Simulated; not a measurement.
## Run report: LaY3O6, single-point calculation

- system: LaY3O6 (P3m1, 10 atoms in the cell)
- method: DFT PBE, scalar-relativistic, plane waves, PAW, no spin polarisation

The structure was made by a generator, so it may or may not be a known phase.

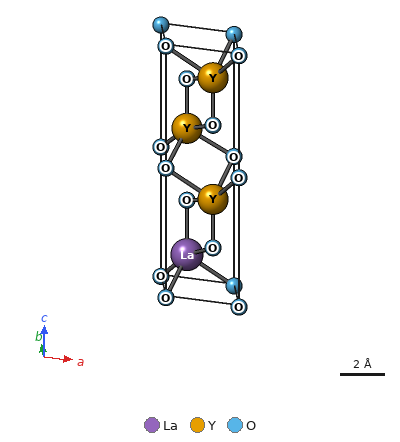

*The structure (ball-and-stick view of the cell of the calculation, seen at an oblique angle). An atom can appear more than once, as a periodic image.*

## Input file
```yaml
crystal:
  lattice:
    - [3.7435004791, 0.0, 0.0]
    - [-1.8717502395, 3.241966514, 0.0]
    - [0.0, 0.0, 11.9389337611]
  atoms:
    - { symbol: La, position: [0.3333333333, 0.6666666667, 0.1196600073] }
    - { symbol: "Y", position: [0.6666666667, 0.3333333333, 0.3798197559] }
    - { symbol: "Y", position: [0.6666666667, 0.3333333333, 0.8635165497] }
    - { symbol: "Y", position: [0.3333333333, 0.6666666667, 0.6219171353] }
    - { symbol: O, position: [0.6666666667, 0.3333333333, 0.1871241325] }
    - { symbol: O, position: [0.6666666667, 0.3333333333, 0.6744009774] }
    - { symbol: O, position: [0.3333333333, 0.6666666667, 0.3358680269] }
    - { symbol: O, position: [0.3333333333, 0.6666666667, 0.8188950931] }
    - { symbol: O, position: [0.0, 0.0, 0.9921595543] }
    - { symbol: O, position: [0.0, 0.0, 0.5066387679] }
basis:
  ecutwfc: 420
kpoints:
  mp_grid: { grid: [6, 6, 2] }
hamiltonian:
  xc: pbe
scf:
  occupations: { method: gaussian, width: 0.02 }
output:
  forces: false
  stress: false
  eigenvalues: true
  eigenstates:
    kpoints:
      - [0.0, 0.0, 0.0]
      - [0.011915932, -0.005957966, 0.0]
      - [-0.011915932, 0.005957966, 0.0]
      - [0.0, 0.0103195, 0.0]
      - [0.0, -0.0103195, 0.0]
      - [0.0, 0.0, 0.038002806]
      - [0.0, 0.0, -0.038002806]
      - [0.008425836, 0.00308407, 0.0]
      - [-0.008425836, -0.00308407, 0.0]
      - [0.008425836, -0.004212918, 0.026872042]
      - [-0.008425836, 0.004212918, -0.026872042]
      - [0.0, 0.007296988, 0.026872042]
      - [0.0, -0.007296988, -0.026872042]
      - [0.006879667, 0.002518133, 0.021940931]
      - [-0.006879667, -0.002518133, -0.021940931]
      - [0.333333, 0.333333, 0.0]
      - [0.345248932, 0.327375034, 0.0]
      - [0.321417068, 0.339290966, 0.0]
      - [0.333333, 0.3436525, 0.0]
      - [0.333333, 0.3230135, 0.0]
      - [0.333333, 0.333333, 0.038002806]
      - [0.333333, 0.333333, -0.038002806]
      - [0.341758836, 0.33641707, 0.0]
      - [0.324907164, 0.33024893, 0.0]
      - [0.341758836, 0.329120082, 0.026872042]
      - [0.324907164, 0.337545918, -0.026872042]
      - [0.333333, 0.340629988, 0.026872042]
      - [0.333333, 0.326036012, -0.026872042]
      - [0.340212667, 0.335851133, 0.021940931]
      - [0.326453333, 0.330814867, -0.021940931]
    e_range: [-5.514483, 5.514483]
checkpoint:
  read: start.run
  write: ck
  compress: false
  write_wavefunctions: false
  write_every: 100000
```

Hardware: 1 thread of Intel Xeon @ 2.50GHz (Skylake/Cascade Lake), 189 GiB of memory available, shared host.

Command:
```bash
dft run input.yaml --threads 1 --pin off --max-ram 2560MiB --backend cpu --events-out ev --progress --plain --runs-dir out
```

## The program's output
```
Warning: checkpoint.read: basis.xc_grid differs: saved 2, current 1 (points along each axis for each point of the dense box; where the key is left out runs that use forces, runs that use the stress, dielectric runs by a finite field, finite-displacement phonons, runs of phonons.displacement_patterns under a GGA or a meta-GGA, phonons by method: dfpt, dielectric runs by the response, runs on support functions, runs on PAW files under a meta-GGA or a hybrid on one, runs at kind: all_electron or under a hybrid on a GGA, runs under a text's formulas of a gradient, and runs on PAW files that evaluate rPW86 or Becke's exchange or LYP's correlation can take a finer level, which can go by the root key accuracy; a number is taken as typed: the saved number, typed, holds this deck to the state's level, where the deck is accepted there); the SCF iterates at this deck's level from the saved density; a trajectory continued from that state goes on on another energy surface; basis.xc_grid: 2, typed and accepted, keeps it on the saved one
Engine: dft, x86_64-unknown-linux-gnu
Pseudopotentials: kind: paw
Pseudopotential: La, paw, valence charge 11, recommended cutoff 420 eV (normal), La.paw
Pseudopotential: Y, paw, valence charge 11, recommended cutoff 420 eV (normal), Y.paw
Pseudopotential: O, paw, valence charge 6, recommended cutoff 420 eV (normal), O.paw
Functional definition: PBE
  parameter kappa = 0.804
  parameter beta = 0.06672455060314922
  exchange = pbe_x(kappa = kappa, mu = beta*pi^2/3)
  correlation = pbe_c(beta = beta)
Crystal: 10 atoms, lattice volume = 144.895 Å³
Basis set: ecut = 420 eV, 2823 PW (Γ)
Bands: 50, of which v1, the nominal top of the filled ones, is band 40 counted from 1 (39 counted from 0)
Symmetry: 6 space group operations
Space group: P3m1 (ITA 156), of the structure as read, at distance tolerance 5.3e-5 Å
k-points: 14 of 72 (time reversal used)
Non-local potential: La, projectors of the file, l = 0: 3, l = 1: 2, l = 2: 2, l = 3: 3
Non-local potential: Y, projectors of the file, l = 0: 3, l = 1: 2, l = 2: 2, l = 3: 1
Non-local potential: O, projectors of the file, l = 0: 2, l = 1: 2, l = 2: 1
PAW form: soft (Blöchl's): semilocal exchange-correlation on the pseudo side does not see the compensation charge
PAW one-centre angular grid: La, 590 points (default); XC on 64 Gauss nodes
PAW one-centre angular grid: Y, 590 points (default); XC on 64 Gauss nodes
PAW one-centre angular grid: O, 110 points (default); XC on 64 Gauss nodes
Initial density: read from a saved state, or passed on in memory by an earlier SCF of this step, an earlier step, the calling program or the single point that the run made first
Initial wavefunctions: pseudopotential atomic-orbital guess
Functional: x = pbe(κ = 0.804, μ = 0.2195149727645171), c = pbe(β = 0.06672455060314922)
iter 1 solved again at ethr=5.14e-8 eV; its pass at ethr=3.10e-3 eV (dr2=4.11e-5 eV) is discarded
SCF iter   1: F=—  HF=-21220.462501 eV  |F-HF|=—  |Δ(HF+E_count)|=         —  Δρ=1.00e-5  dr2=7.57e-8  ethr=5.14e-8  ⟨swp⟩=3.8  Hψ=4863  notcnv=0
preconditioner: auto → Resta (q_TF=auto, 2.471 Å⁻¹)  ε∞=4.1  [insulator: Δε(μ)=4.015 eV  Ē_g=14.826 eV  σ=0.020 eV  W_gap=1.00  n_scr=38 (ndim 8)  ℏωp=26.2 eV  f_vac=0.017  D(μ)=0.00/eV (n_scr^D=0)  ε∞_Penn≈4.1]
SCF iter   2: F=-21220.462501 eV  HF=-21220.462501 eV  |F-HF|=1.70e-8  |Δ(HF+E_count)|=   6.90e-8  Δρ=5.26e-6  dr2=1.97e-8  ethr=9.46e-11  ⟨swp⟩=6.2  Hψ=2036  notcnv=0
SCF 1 converged in 2 iterations: F = -21220.462501 eV  dr2 = 1.97e-8
  greatest PAW one-centre occupation: 0.993 electrons in one spin orbital (limit 2), on the Y atom at site 2 (counted from 0), in its partial waves of l = 0
NSCF: frozen V_eff on 30 k-points
SCF converged after 2 iterations
Free energy (F): -21220.462501 eV
Harris-Foulkes:  -21220.462501 eV  (|F-HF|=1.70e-8)
Internal energy: -21220.462501 eV  (E = F + TS)
E sigma→0 (E₀):  -21220.462501 eV
Fermi energy:    11.547575 eV
--- Per-component energies (eV) ---
  E_band       = -226.123896
  E_kinetic    = 2166.552763
  E_local      = -3731.955926  (includes V_loc(G=0)·N_el)
  E_nonlocal   = 532.209103
  E_hartree    = 1283.088408
  E_xc         = -1111.332464
  E_vxc        = -1321.838608  (∫ρ·V_xc dr)
  E_paw        = -14840.753117  (= ΣΔE_a)
  E_vpaw       = -437.283108  (= ΣTr[D̂ρ^β])
  E_aug_tail   = 0.014599  (compensation charges beyond the density's cutoff)
  E_ewald      = -5518.285867
  E_smearing   = -0.000000  (= −TS)
  E_closure    = -0.000000  (closes the sum)
  Σ components = -21220.462501   (vs F -21220.462501, Δ=0.00e0)
--- Band table (eV; the first three rows and the last of 14) ---
  k-point 0: bands = ["-30.5790", "-30.4968", "-30.3491", "-20.2465", "-11.2791", "-10.8019", "-10.5120", "-10.4784", "-10.4784", "-10.3631", "-10.3631", "-10.2266", "-10.2266", "-7.1534", "-6.6488", "-6.4423", "-6.2236", "-5.7900", "-5.2555", "-3.5590", "-3.5590", "-2.7319", "6.3523", "6.4880", "6.4880", "6.8386", "6.9064", "6.9064", "7.0071", "7.0071", "7.4797", "7.4797", "7.4962", "8.3171", "8.5914", "8.8466", "8.8466", "9.2207", "9.2207", "9.5404", "14.0820", "14.1129", "14.4547", "14.4547", "14.7603", "14.7956", "14.7956", "15.0595", "15.1549", "15.1549"]
  k-point 1: bands = ["-30.5790", "-30.4968", "-30.3491", "-20.2465", "-11.2738", "-10.8238", "-10.4931", "-10.4784", "-10.4784", "-10.3631", "-10.3631", "-10.2266", "-10.2266", "-7.2038", "-6.5642", "-6.4369", "-6.1993", "-5.8867", "-5.2249", "-3.5590", "-3.5590", "-2.7320", "6.5134", "6.5489", "6.5489", "6.5701", "6.7091", "6.7091", "7.2114", "7.2114", "7.4140", "7.4140", "7.7479", "8.0172", "8.8443", "8.8443", "8.9412", "9.2185", "9.2185", "9.3128", "14.1183", "14.4993", "14.5052", "14.5052", "14.7076", "14.7921", "14.7921", "14.8179", "15.1177", "15.1177"]
  k-point 2: bands = ["-30.5681", "-30.4886", "-30.3401", "-20.1914", "-11.2688", "-10.8317", "-10.7332", "-10.5674", "-10.5083", "-10.5028", "-10.3923", "-10.3883", "-10.2512", "-7.2191", "-6.4828", "-6.2000", "-6.1763", "-5.8422", "-5.3624", "-3.6627", "-3.4136", "-2.7051", "6.4339", "6.5614", "6.6827", "6.7894", "6.9099", "7.0589", "7.0694", "7.2742", "7.3535", "7.6931", "7.7622", "8.1983", "8.4842", "8.7509", "8.9167", "9.0572", "9.2606", "9.4321", "13.8719", "14.4298", "14.5819", "14.6078", "14.7828", "14.9376", "14.9557", "15.1021", "15.1367", "15.1548"]
  k-point 13: bands = ["-30.5291", "-30.4602", "-30.3082", "-19.9889", "-11.4079", "-11.3224", "-11.0672", "-10.8242", "-10.7148", "-10.6542", "-10.5457", "-10.5297", "-10.4894", "-7.9970", "-6.3832", "-5.6065", "-5.5589", "-5.5375", "-5.4448", "-3.8766", "-3.6627", "-2.3121", "6.6714", "6.6972", "6.9082", "7.0191", "7.0594", "7.2850", "7.7451", "8.0635", "8.0853", "8.1128", "8.1997", "8.2414", "8.4148", "8.7904", "8.8218", "8.8884", "9.1003", "9.2085", "13.7305", "13.7775", "14.4838", "14.5364", "14.7017", "14.9596", "14.9598", "15.1094", "15.3332", "15.7097"]
```

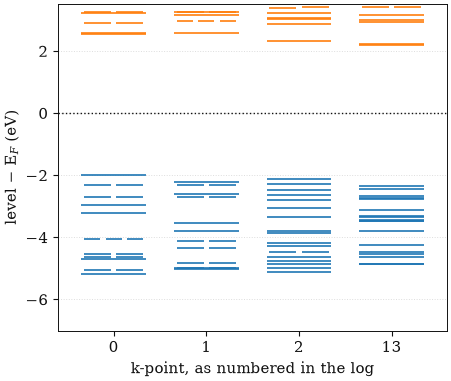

*Kohn–Sham levels near the Fermi level (dotted) at the few k-points that the log prints; levels within 0.02 eV of each other stand side by side.*

Among these points the highest filled and lowest empty levels are 4.19 eV apart; the gap on the full mesh, 4.01 eV, has an edge at a point that isn't printed.

## Summary

```json
{"quantity": "outcome", "value": "converged"}
{"quantity": "space group (tolerance 0.01 Å)", "value": "P3m1 (156)"}
{"quantity": "electrons treated", "value": "80"}
{"quantity": "free energy", "value": "−21220.4625 eV"}
{"quantity": "Fermi energy", "value": "11.548 eV"}
{"quantity": "gap on the k-point mesh", "value": "4.01 eV"}
{"quantity": "wall time", "value": "42 s"}
{"quantity": "peak memory", "value": "0.44 GiB"}
```
